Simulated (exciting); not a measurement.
# F K-edge absorption of BaF2 (Frankdicksonite), all-electron BSE, part 3 of 3

Aim: the F K absorption edge of BaF2 (Frankdicksonite) with the electron–hole interaction treated explicitly, and what each term of the kernel does.

exciting sodium; X-ray absorption, core-level Bethe-Salpeter equation, exchange and statically screened direct term, Tamm-Dancoff, all-electron LAPW+lo LDA.

So far. Step 6 (Exchange alone): Maxima (height): 1.2 eV (0.27), 3.7 eV (0.32), 5.2 eV (0.70), 16.0 eV (0.27) and 23.5 eV (0.34); 2 lower ones aren't listed. Against the independent-particle run the r.m.s. difference is 1 %. Step 7 (Direct term alone): Maxima (height): -1.3 eV (1.02), 1.3 eV (0.83), 12.8 eV (0.19), 20.0 eV (0.25) and 23.4 eV (0.19); 3 lower ones aren't listed. The spectrum differs from the singlet run by 2 % r.m.s.

### 9. A changed run

In this try the input is made faulty on purpose, to show what that does.

Input file input.xml:

```
<input>
  <title>BaF2</title>
  <structure speciespath="." autormt="false" epslat="1.0e-5">
    <crystal>
      <basevect>0.0000000000 5.8582454716 5.8582454716</basevect>
      <basevect>5.8582454716 0.0000000000 5.8582454716</basevect>
      <basevect>5.8582454716 5.8582454716 0.0000000000</basevect>
    </crystal>
    <species speciesfile="Ba.xml" rmt="2.464">
      <atom coord="0.0000000000 0.0000000000 0.0000000000"/>
    </species>
    <species speciesfile="F.xml" rmt="2.300">
      <atom coord="0.7500000000 0.7500000000 0.7500000000"/>
      <atom coord="0.2500000000 0.2500000000 0.2500000000"/>
    </species>
  </structure>
  <groundstate do="skip" xctype="LDA_PW" ngridk="4 4 4" rgkmax="7" gmaxvr="14" nempty="8" swidth="0.001" maxscl="100" epsengy="1e-5"/>
  <xs xstype="BSE" ngridk="4 4 4" ngridq="4 4 4" vkloff="0.097 0.273 0.493" rgkmax="7" nempty="38" gqmax="3" lmaxapwwf="5" lmaxemat="2" broad="0.01654" tevout="true">
    <energywindow intv="23.545 25.162" points="439"/>
    <screening screentype="full" nempty="8"/>
    <BSE xas="true" xasspecies="2" xasatom="1" xasedge="K" bsetype="singlet" nstlxas="1 34"/>
    <qpointset>
      <qpoint>0 0 0</qpoint>
    </qpointset>
    <plan>
      <doonly task="scrgeneigvec"/>
      <doonly task="scrwritepmat"/>
      <doonly task="screen"/>
      <doonly task="scrcoulint"/>
    </plan>
  </xs>
</input>
```

Input file input.xml for the last start (plan only):

```
  <plan>
    <doonly task="bse"/>
  </plan>
```

The run is started by

```
> OMP_NUM_THREADS=1 mpirun -n 2 exciting
> OMP_NUM_THREADS=2 exciting
```

Numbers of over 12 decimals in the logs are rounded to 6 here.

What it wrote:

```text
| EXCITING SODIUM started for task scrgeneigvec ( 401)                         =
One-shot GS runs for BSE calculations
One-shot GS runs for k+qmt/2 grids
Info(xsgeneigvec): Generating eigenvectors for Q-point      1
Using screening GS parameters.
Info(xsgeneigvec): Generation of eigenvectors finished
| EXCITING SODIUM started for task scrwritepmat ( 420)                         =
Info(writepmatxs): Momentum matrix elements finished
Info(scrwritepmat): Momentum matrix elements for screening finished
| EXCITING SODIUM started for task screen ( 430)                               =
[...]
Info(setup_bse_block): Setting up RR part of hamiltonian
Info(setup_bse_block): Singlet spin state
Info(bse): Diagonalizing RR Hamiltonian (TDA)
Info(bse): Invoking Lapack routine ZHEEVR
      4352 eigen solutions found in the interval:
         i1=       1 i2=    4352
Info(bse): Writing excition energies and oscillator strengths to text file.
Info(makespectrum_dist): Making spectrum using formula for coupling with time reversed AR basis.
Info(makespectrum_dist): Using formalism for vanishing momentum transfer.
Info(writederived): Writing quantities derived from the macroscopic dielectric function.
Info(bselauncher): Spectrum finished for iqmt=  1
Info(bselauncher): All done for BSE type singlet
```

It took 18 min on 2 MPI ranks of Arm Neoverse N1, shared host.

Wall time by task: scrgeneigvec 61 s, scrwritepmat 4.3 s, screen 70 s, scrcoulint 13 min, bse 1.8 min.

The input has a fault: far too few empty states in the screening. Against the singlet run the r.m.s. difference is 41 %. Moving the earlier curve by -0.4 eV leaves 15 %. The highest maximum lies at -1.7 eV (1.27), against -1.3 eV (1.00). The first bright state moves from -1.32 to -1.70 eV. Too few states underscreen, so the attraction is too strong.

```
E (eV)  first run  this run
  -5.0       0.02      0.03
  -4.0       0.04      0.06
  -3.0       0.08      0.15
  -2.0       0.31      0.88
  -1.0       0.72      0.44
   0.0       0.31      0.40
   1.0       0.65      0.85
   2.0       0.62      0.43
   3.0       0.40      0.30
   4.0       0.23      0.17
   5.0       0.18      0.15
   6.0       0.18      0.17
   7.0       0.17      0.15
   8.0       0.15      0.14
   9.0       0.16      0.15
  10.0       0.14      0.14
  11.0       0.17      0.17
  12.0       0.18      0.17
  13.0       0.19      0.17
  14.0       0.18      0.17
  15.0       0.15      0.13
  16.0       0.10      0.09
  17.0       0.09      0.09
  18.0       0.11      0.12
  19.0       0.18      0.20
  20.0       0.25      0.24
  21.0       0.25      0.22
  22.0       0.19      0.16
  23.0       0.18      0.17
```

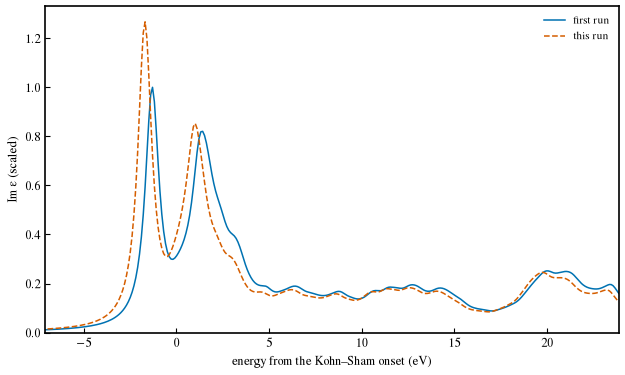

This run beside the first singlet run.

### 10. Coarser mesh

Changed against the first singlet run: k mesh from 4×4×4 to 2×2×2.

input.xml, as its differences from that of step 9:

```diff
@@ -17,5 +17,5 @@
   <groundstate do="skip" xctype="LDA_PW" ngridk="4 4 4" rgkmax="7" gmaxvr="14" nempty="8" swidth="0.001" maxscl="100" epsengy="1e-5"/>
-  <xs xstype="BSE" ngridk="4 4 4" ngridq="4 4 4" vkloff="0.097 0.273 0.493" rgkmax="7" nempty="38" gqmax="3" lmaxapwwf="5" lmaxemat="2" broad="0.01654" tevout="true">
+  <xs xstype="BSE" ngridk="2 2 2" ngridq="2 2 2" vkloff="0.097 0.273 0.493" rgkmax="7" nempty="38" gqmax="3" lmaxapwwf="5" lmaxemat="2" broad="0.01654" tevout="true">
     <energywindow intv="23.545 25.162" points="439"/>
-    <screening screentype="full" nempty="8"/>
+    <screening screentype="full" nempty="58"/>
     <BSE xas="true" xasspecies="2" xasatom="1" xasedge="K" bsetype="singlet" nstlxas="1 34"/>
@@ -25,2 +25,4 @@
     <plan>
+      <doonly task="xsgeneigvec"/>
+      <doonly task="writepmatxs"/>
       <doonly task="scrgeneigvec"/>
@@ -29,2 +31,3 @@
       <doonly task="scrcoulint"/>
+      <doonly task="exccoulint"/>
     </plan>
```

Input file input.xml for the last start (plan only):

```
  <plan>
    <doonly task="bse"/>
  </plan>
```

What it wrote:

```text
| EXCITING SODIUM started for task xsgeneigvec ( 301)                          =
One-shot GS runs for BSE calculations
One-shot GS runs for k+qmt/2 grids
Info(xsgeneigvec): Generating eigenvectors for Q-point      1
Info(xsgeneigvec): Generation of eigenvectors finished
| EXCITING SODIUM started for task writepmatxs ( 320)                          =
Info(writepmatxs): Momentum matrix elements finished
| EXCITING SODIUM started for task scrgeneigvec ( 401)                         =
One-shot GS runs for BSE calculations
One-shot GS runs for k+qmt/2 grids
[...]
Info(setup_bse_block): Setting up RR part of hamiltonian
Info(setup_bse_block): Singlet spin state
Info(bse): Diagonalizing RR Hamiltonian (TDA)
Info(bse): Invoking Lapack routine ZHEEVR
       544 eigen solutions found in the interval:
         i1=       1 i2=     544
Info(bse): Writing excition energies and oscillator strengths to text file.
Info(makespectrum_dist): Making spectrum using formula for coupling with time reversed AR basis.
Info(makespectrum_dist): Using formalism for vanishing momentum transfer.
Info(writederived): Writing quantities derived from the macroscopic dielectric function.
Info(bselauncher): Spectrum finished for iqmt=  1
Info(bselauncher): All done for BSE type singlet
```

The job ended after 3 min (2 MPI ranks).

Wall time by task: xsgeneigvec 6.1 s, writepmatxs 5.5 s, scrgeneigvec 6 s, scrwritepmat 4 s, screen 17 s, scrcoulint 20 s, exccoulint 1.9 min, bse 1.9 s.

These settings are cheaper. The spectrum differs from the singlet run by 17 % r.m.s. The highest maximum lies at -1.4 eV (0.92), against -1.3 eV (1.00). The first bright state moves from -1.32 to -1.42 eV. The lowest bare transition of this run lies at 0.89 eV, against 0.28. A coarse mesh samples few band energies, and it inflates the long-range part of the attraction.

```
E (eV)  first run  this run
  -5.0       0.02      0.02
  -4.0       0.04      0.04
  -3.0       0.08      0.08
  -2.0       0.31      0.32
  -1.0       0.72      0.65
   0.0       0.31      0.30
   1.0       0.65      0.66
   2.0       0.62      0.69
   3.0       0.40      0.33
   4.0       0.23      0.21
   5.0       0.18      0.20
   6.0       0.18      0.19
   7.0       0.17      0.15
   8.0       0.15      0.20
   9.0       0.16      0.14
  10.0       0.14      0.16
  11.0       0.17      0.19
  12.0       0.18      0.20
  13.0       0.19      0.20
  14.0       0.18      0.21
  15.0       0.15      0.12
  16.0       0.10      0.09
  17.0       0.09      0.09
  18.0       0.11      0.13
  19.0       0.18      0.18
  20.0       0.25      0.26
  21.0       0.25      0.27
  22.0       0.19      0.18
  23.0       0.18      0.25
```

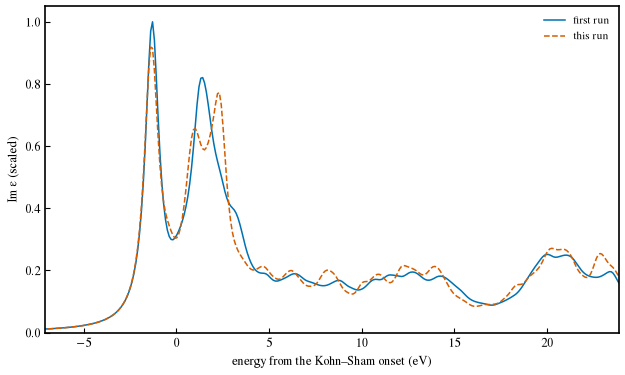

This run beside the first singlet run.

### 11. The levels of theory side by side

```
      level  curve passes 0.15 (eV)  highest maximum (eV)  its height
         IP                     0.5                   5.2        0.71
        RPA                     0.6                   5.2        0.70
direct only                    -2.5                  -1.3        1.02
    singlet                    -2.4                  -1.3        1.00
```

```
E (eV)    IP   RPA  direct only  singlet
  -5.0  0.01  0.01         0.02     0.02
  -4.0  0.01  0.01         0.04     0.04
  -3.0  0.01  0.01         0.08     0.08
  -2.0  0.02  0.02         0.33     0.31
  -1.0  0.03  0.03         0.71     0.72
   0.0  0.07  0.06         0.32     0.31
   1.0  0.27  0.26         0.67     0.65
   2.0  0.18  0.17         0.61     0.62
   3.0  0.31  0.30         0.40     0.40
   4.0  0.31  0.31         0.22     0.23
   5.0  0.65  0.64         0.18     0.18
   6.0  0.43  0.43         0.18     0.18
   7.0  0.31  0.31         0.17     0.17
   8.0  0.22  0.23         0.15     0.15
   9.0  0.21  0.21         0.16     0.16
  10.0  0.22  0.22         0.14     0.14
  11.0  0.18  0.18         0.17     0.17
  12.0  0.18  0.18         0.18     0.18
  13.0  0.20  0.20         0.19     0.19
  14.0  0.19  0.19         0.18     0.18
  15.0  0.22  0.22         0.15     0.15
  16.0  0.27  0.27         0.10     0.10
  17.0  0.19  0.20         0.09     0.09
  18.0  0.13  0.13         0.11     0.11
  19.0  0.11  0.11         0.18     0.18
  20.0  0.14  0.14         0.25     0.25
  21.0  0.18  0.18         0.25     0.25
  22.0  0.23  0.23         0.19     0.19
  23.0  0.33  0.33         0.18     0.18
```

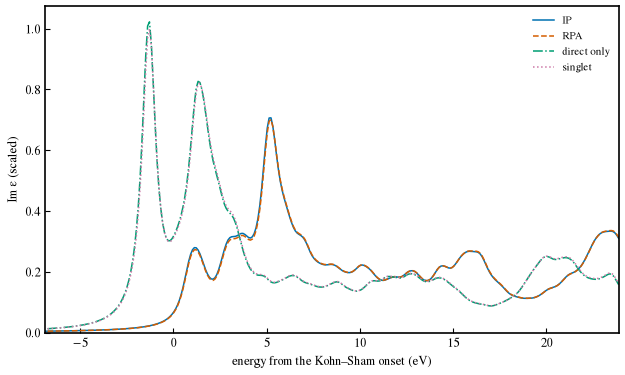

The spectrum at each level.

### 12. Results

| Property | Result |
| --- | --- |
| absorber and edge | F K, atom 2 |
| surroundings | 4 Ba at 2.68 Å (tetrahedral, site symmetry -43m) |
| first bright state | -1.32 eV from the Kohn–Sham onset, on this mesh |
| highest maximum | -1.3 eV |
| cost of the BSE run | 35 min on 2 MPI ranks of Arm Neoverse N1, shared host; the last task ran on as many threads |

In words: Is a core exciton bound? Yes on this mesh: the first bright state (over 5 % of the brightest) lies at -1.32 eV from the Kohn–Sham onset and at -1.60 eV from the lowest bare transition of its own mesh. Changing the half width (eV) from 0.45 to 1.35 alters the spectrum by 33 % r.m.s. Exchange alone changes the independent-particle spectrum by 1.5 % r.m.s. Leaving exchange out of the full kernel changes the spectrum by 2 % r.m.s. A mesh of 64 points doesn't converge binding energies, and fine structure above the first lines is partly noise of the mesh. Exchange and the short-range direct term aren't converged in the kernel cutoff. The zero comes from the unshifted 4×4×4 ground-state mesh; it is exact only where the band minimum lies on that mesh. The Kohn–Sham onset, 653 eV, is no photon energy: the scale needs a rigid shift. Bands and screening come from semilocal DFT, whose small gap overscreens. Vibrations and energy-dependent lifetimes are left out. The structure is a published determination, not relaxed.

[Banner, clock and machine lines of the logs are left out without a mark of their own.]

[Logs are printed without paths, hosts, clocks, repeated set-up lines and the standing remarks that a program may print on its own settings, such as how far it seeks lower states.]

[Hosts, paths, dates, database ids (printed as entryN), source tags and the programs' standing remarks are cut or masked in the printed files.]
